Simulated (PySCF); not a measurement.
# Ways to converge the SCF of SnH

Aim: find out which solver settings change the answer for SnH.

Method: each script names its method and basis; program: PySCF 2.14.0.

3 further runs of the same task are left out: 1 for a known fault of the program, 2 that didn't finish.

### Step 1. The starting structure

SnH: 2 atoms, charge 0, spin multiplicity 2.

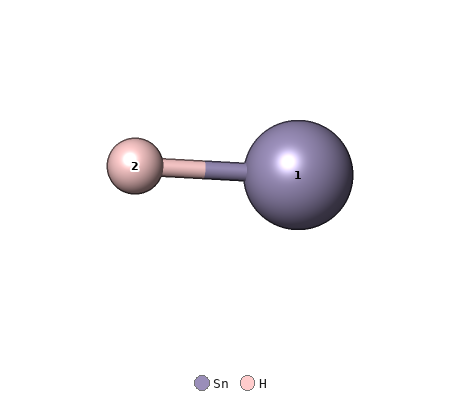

As it starts; tin purple, hydrogen pink; atoms are numbered from 1 in the order of the file.

### Step 2. The run that the others are compared with

input.py reads:

```python
from pyscf import gto, dft

mol = gto.M(
    atom='Sn 0 0 0; H 0 0 1.754',
    basis='x2c-svpall',
    charge=0,
    spin=1,
    verbose=4,
)
mf = dft.UKS(mol, xc='b3lyp5')
mf = mf.sfx2c1e()
mf.kernel()
mf.stability(internal=True, external=True)
mf.dip_moment()
print('orbital energies (hartree):', [e[max(0, n-3):n+3].round(4) for e, n in zip(mf.mo_energy, mol.nelec)])
```

Started as:

```sh
python input.py
```

Its log is not repeated here.

It gives: E(SCF) = -6176.387671 Eh, 9 cycles, ⟨S²⟩ = 0.752, μ = 0.38 D, internal stable; real -> complex unstable; UHF/UKS -> GHF/GKS unstable.

The bond length is a typed value, not an optimised one.

### Step 3. Level shift 0.1 hartree

Run 1 changes level shift: none → 0.1 hartree.

Edit input.py of step 2 so:

```diff
@@ -11,2 +11,3 @@
 mf = mf.sfx2c1e()
+mf.level_shift = 0.1
 mf.kernel()
```

Started as:

```sh
python input.py
```

Output:

```text
PySCF version 2.14.0

[INPUT] verbose = 4
[INPUT] num. atoms = 2
[INPUT] num. electrons = 51
[INPUT] charge = 0
[INPUT] spin (= nelec alpha-beta = 2S) = 1
[INPUT] symmetry False subgroup None
[INPUT] Mole.unit = angstrom
[INPUT] Symbol           X                Y                Z      unit          X                Y                Z       unit  Magmom
[INPUT]  1 Sn     0.000000000000   0.000000000000   0.000000000000 AA    0.000000000000   0.000000000000   0.000000000000 Bohr   0.0
[INPUT]  2 H      0.000000000000   0.000000000000   1.754000000000 AA    0.000000000000   0.000000000000   3.314579622487 Bohr   0.0

nuclear repulsion = 15.0848691824401
number of shells = 5
number of NR pGTOs = 112
number of NR cGTOs = 41
basis = x2c-svpall
ecp = {}

******** <class 'pyscf.x2c.sfx2c1e.sfX2C1eUKS'> ********
method = sfX2C1eUKS
initial guess = minao
damping factor = 0
level_shift factor = 0.1
DIIS = <class 'pyscf.scf.diis.CDIIS'>
diis_start_cycle = 1
diis_space = 8
diis_damp = 0
SCF conv_tol = 1e-09
SCF conv_tol_grad = None
SCF max_cycles = 50
direct_scf = True
direct_scf_tol = 1e-13
number electrons alpha = 26  beta = 25
XC library pyscf.dft.libxc version 7.0.0
    S. Lehtola, C. Steigemann, M. J.T. Oliveira, and M. A.L. Marques.,  SoftwareX 7, 1–5 (2018)
XC functionals = b3lyp5
    P. A. M. Dirac.,  Math. Proc. Cambridge Philos. Soc. 26, 376 (1930)
    F. Bloch.,  Z. Phys. 57, 545 (1929)
    A. D. Becke.,  Phys. Rev. A 38, 3098 (1988)
    C. Lee, W. Yang, and R. G. Parr.,  Phys. Rev. B 37, 785 (1988)
    B. Miehlich, A. Savin, H. Stoll, and H. Preuss.,  Chem. Phys. Lett. 157, 200 (1989)
    S. H. Vosko, L. Wilk, and M. Nusair.,  Can. J. Phys. 58, 1200 (1980)
radial grids:
    Treutler-Ahlrichs [JCP 102, 346 (1995); DOI:10.1063/1.469408] (M4) radial grids

becke partition: Becke, JCP 88, 2547 (1988); DOI:10.1063/1.454033
pruning grids: <function nwchem_prune>
grids dens level: 3
symmetrized grids: False
atomic radii adjust function: <function treutler_atomic_radii_adjust>
small_rho_cutoff = 0

******** <class 'pyscf.x2c.sfx2c1e.SpinFreeX2CHelper'> ********
approx = 1e
xuncontract = 1
Set gradient conv threshold to 3.16228e-05
tot grids = 31768
init E= -6176.18083408009

[... the frontier-level lines of each cycle are left out ...]

cycle= 1 E= -6176.3838938732  delta_E= -0.203  |g|= 0.0589  |ddm|= 1.05
cycle= 2 E= -6176.38727310589  delta_E= -0.00338  |g|= 0.0197  |ddm|= 0.16
cycle= 3 E= -6176.38765766956  delta_E= -0.000385  |g|= 0.00369  |ddm|= 0.0409
cycle= 4 E= -6176.38766993279  delta_E= -1.23e-05  |g|= 0.000894  |ddm|= 0.00843
cycle= 5 E= -6176.38767114844  delta_E= -1.22e-06  |g|= 0.000291  |ddm|= 0.00276
cycle= 6 E= -6176.3876713168  delta_E= -1.68e-07  |g|= 0.000116  |ddm|= 0.000867
cycle= 7 E= -6176.38767135856  delta_E= -4.18e-08  |g|= 4.2e-05  |ddm|= 0.000489
cycle= 8 E= -6176.38767136649  delta_E= -7.93e-09  |g|= 1.36e-05  |ddm|= 0.000251
cycle= 9 E= -6176.38767136744  delta_E= -9.48e-10  |g|= 4.31e-06  |ddm|= 0.000104
Extra cycle  E= -6176.38767136752  delta_E= -7.82e-11  |g|= 1.92e-06  |ddm|= 3.47e-05
converged SCF energy = -6176.38767136752  <S^2> = 0.75207632  2S+1 = 2.0020752
uhf_internal: lowest eigs of H = [7.85836488e-06 1.23239963e-01 2.45189635e-01]
<class 'pyscf.x2c.sfx2c1e.sfX2C1eUKS'> wavefunction is stable in the internal stability analysis
uhf_real2complex: lowest eigs of H = [-0.0009793   0.09059021  0.09197027]
<class 'pyscf.x2c.sfx2c1e.sfX2C1eUKS'> wavefunction has an real -> complex instability
uhf_external: lowest eigs of H = [-0.03187573 -0.01961926  0.04220305]
<class 'pyscf.x2c.sfx2c1e.sfX2C1eUKS'> wavefunction has an UHF/UKS -> GHF/GKS instability
Dipole moment(X, Y, Z, Debye):  0.00000,  0.00000, -0.38163
orbital energies (hartree): [array([-0.4588, -0.2571, -0.1666, -0.1162,  0.0408,  0.116 ]), array([-1.0076, -0.4383, -0.2499, -0.1079, -0.0797,  0.0474])]
```

Wall time 7.6 s (1 thread, shared host).

Outcome: E(SCF) = -6176.387671 Eh (no change), 9 cycles, ⟨S²⟩ = 0.752, μ = 0.38 D, internal stable; real -> complex unstable; UHF/UKS -> GHF/GKS unstable.

### Step 4. Level shift 1 hartree

Run 2 changes level shift: none → 1 hartree.

Edit input.py of step 2 so:

```diff
@@ -11,2 +11,3 @@
 mf = mf.sfx2c1e()
+mf.level_shift = 1.0
 mf.kernel()
```

Started as:

```sh
python input.py
```

Output:

```text
[... 24 set-up lines left out, the same as in an earlier log ...]
level_shift factor = 1.0
[... 34 set-up lines left out, the same as in an earlier log ...]
init E= -6176.18083408009

[... the frontier-level lines of each cycle are left out ...]

cycle= 1 E= -6176.3783774646  delta_E= -0.198  |g|= 0.0881  |ddm|= 0.994
cycle= 2 E= -6176.38487993992  delta_E= -0.0065  |g|= 0.0451  |ddm|= 0.133
cycle= 3 E= -6176.38660330843  delta_E= -0.00172  |g|= 0.027  |ddm|= 0.0674
cycle= 4 E= -6176.38726121626  delta_E= -0.000658  |g|= 0.0161  |ddm|= 0.0446
cycle= 5 E= -6176.38750318489  delta_E= -0.000242  |g|= 0.00999  |ddm|= 0.0265
cycle= 6 E= -6176.38759769634  delta_E= -9.45e-05  |g|= 0.00645  |ddm|= 0.0167
cycle= 7 E= -6176.38763818895  delta_E= -4.05e-05  |g|= 0.00422  |ddm|= 0.011
cycle= 8 E= -6176.38765592317  delta_E= -1.77e-05  |g|= 0.0028  |ddm|= 0.00729
cycle= 9 E= -6176.38766397212  delta_E= -8.05e-06  |g|= 0.00189  |ddm|= 0.00492
cycle= 10 E= -6176.3876677192  delta_E= -3.75e-06  |g|= 0.0013  |ddm|= 0.00337
cycle= 11 E= -6176.38766952761  delta_E= -1.81e-06  |g|= 0.000905  |ddm|= 0.00235
cycle= 12 E= -6176.38767041795  delta_E= -8.9e-07  |g|= 0.000638  |ddm|= 0.00166
cycle= 13 E= -6176.38767087176  delta_E= -4.54e-07  |g|= 0.000453  |ddm|= 0.0012
cycle= 14 E= -6176.38767110309  delta_E= -2.31e-07  |g|= 0.000328  |ddm|= 0.000861
cycle= 15 E= -6176.38767122515  delta_E= -1.22e-07  |g|= 0.000238  |ddm|= 0.000631
cycle= 16 E= -6176.38767129001  delta_E= -6.49e-08  |g|= 0.000175  |ddm|= 0.000464
cycle= 17 E= -6176.38767132512  delta_E= -3.51e-08  |g|= 0.000129  |ddm|= 0.000342
cycle= 18 E= -6176.38767134411  delta_E= -1.9e-08  |g|= 9.6e-05  |ddm|= 0.000253
cycle= 19 E= -6176.38767135456  delta_E= -1.05e-08  |g|= 7.17e-05  |ddm|= 0.000188
cycle= 20 E= -6176.38767136032  delta_E= -5.76e-09  |g|= 5.37e-05  |ddm|= 0.00014
cycle= 21 E= -6176.38767136353  delta_E= -3.21e-09  |g|= 4.03e-05  |ddm|= 0.000104
cycle= 22 E= -6176.38767136531  delta_E= -1.78e-09  |g|= 3.04e-05  |ddm|= 7.77e-05
cycle= 23 E= -6176.38767136632  delta_E= -1.01e-09  |g|= 2.3e-05  |ddm|= 5.79e-05
cycle= 24 E= -6176.38767136688  delta_E= -5.61e-10  |g|= 1.74e-05  |ddm|= 4.32e-05
Extra cycle  E= -6176.38767136743  delta_E= -5.54e-10  |g|= 1.24e-05  |ddm|= 0.000132
converged SCF energy = -6176.38767136743  <S^2> = 0.75207631  2S+1 = 2.0020752
uhf_internal: lowest eigs of H = [7.97353294e-06 1.23242617e-01 2.45195169e-01]
<class 'pyscf.x2c.sfx2c1e.sfX2C1eUKS'> wavefunction is stable in the internal stability analysis
uhf_real2complex: lowest eigs of H = [-0.00097931  0.09059226  0.09197205]
<class 'pyscf.x2c.sfx2c1e.sfX2C1eUKS'> wavefunction has an real -> complex instability
uhf_external: lowest eigs of H = [-0.03187577 -0.01961926  0.0422041 ]
<class 'pyscf.x2c.sfx2c1e.sfX2C1eUKS'> wavefunction has an UHF/UKS -> GHF/GKS instability
Dipole moment(X, Y, Z, Debye):  0.00000,  0.00000, -0.38140
orbital energies (hartree): [array([-0.4588, -0.2571, -0.1666, -0.1162,  0.0408,  0.116 ]), array([-1.0076, -0.4383, -0.2499, -0.1079, -0.0797,  0.0474])]
```

It took 10 s on 1 thread, shared host.

Result: E(SCF) = -6176.387671 Eh (no change), 24 cycles, ⟨S²⟩ = 0.752, μ = 0.38 D, internal stable; real -> complex unstable; UHF/UKS -> GHF/GKS unstable.

### Step 5. Side by side

```
                    run  E(SCF) (hartree)  from base (eV)  cycles  gap, α spin (eV)  SCF dipole (D)                                  after the SCF
                   base      -6176.387671               0       9              1.37            0.38  unstable: real -> complex, UHF/UKS -> GHF/GKS
level shift 0.1 hartree      -6176.387671          0.0000       9              1.37            0.38  unstable: real -> complex, UHF/UKS -> GHF/GKS
  level shift 1 hartree      -6176.387671          0.0000      24              1.37            0.38  unstable: real -> complex, UHF/UKS -> GHF/GKS
```

Wall time on 1 thread, shared host, start-up included: base 7.7 s; level shift 0.1 hartree 7.6 s; level shift 1 hartree 10 s.

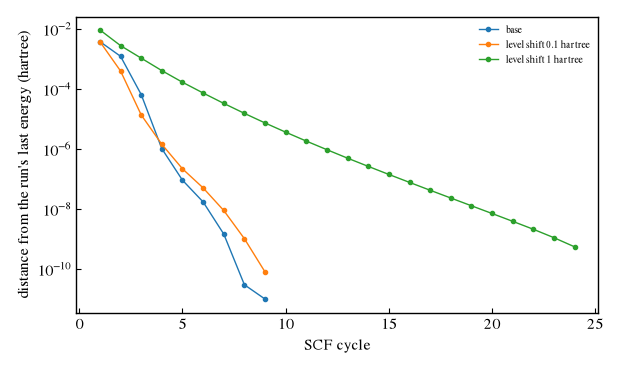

How each run approaches its own final energy.

**Reading.** With level shift 0.1 hartree or level shift 1 hartree the SCF ends at the base energy. The base needs 9 cycles and the run with level shift 1 hartree needs 24.
